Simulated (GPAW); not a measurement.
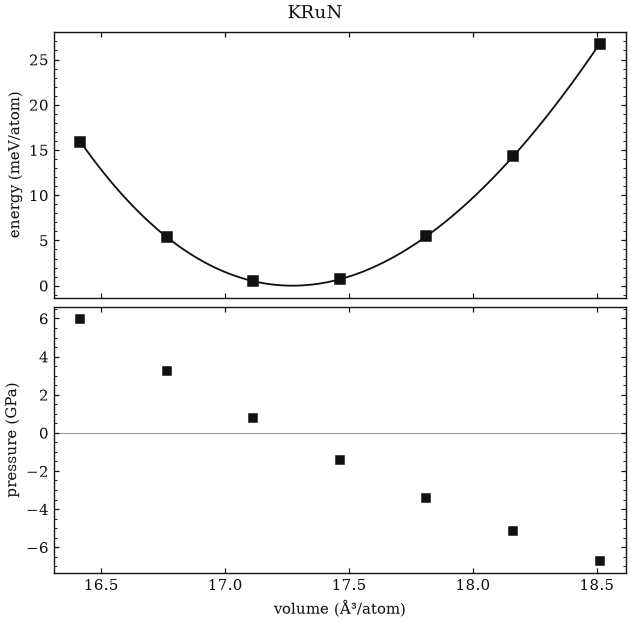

The picture above shows the energy and pressure against volume for KRuN, space group Cm (No. 8).

Cell as given: a = 3.283 Å, b = 3.283 Å, c = 5.914 Å, α = 106.07°, β = 106.07°, γ = 60.16°; 3 atoms.

Method: PAW DFT in plane waves, on a grid or in atomic orbitals, no spin polarisation; energies at scaled volumes of the given cell, shape and fractions fixed, counted from the fit's minimum, third-order Birch-Murnaghan fit (GPAW 26.7.0). Level: PBE.

- k mesh: 9×9×5
- occupations: Fermi–Dirac
- smearing width: 0.05 eV
- potentials: GPAW PAW data sets (gpaw data 1.2.1)
- wave cutoff: 800 eV
- program settings: basis pw

Tabulate the plotted points.

```tsv
volume (Å³/atom)	energy (meV/atom)	pressure (GPa)
16.41	15.92	5.97
16.76	5.36	3.22
17.11	0.50	0.77
17.46	0.71	-1.43
17.81	5.47	-3.40
18.16	14.30	-5.15
18.51	26.74	-6.72
```

Keep in mind: shape and atomic fractions are frozen while scaling, which makes layered, chain and framework solids too stiff.

The PBE equation of state behind this (3 atoms in its input) took 22 min of wall time on one thread of Arm Neoverse V1. The host was shared with other jobs, which can slow a run.
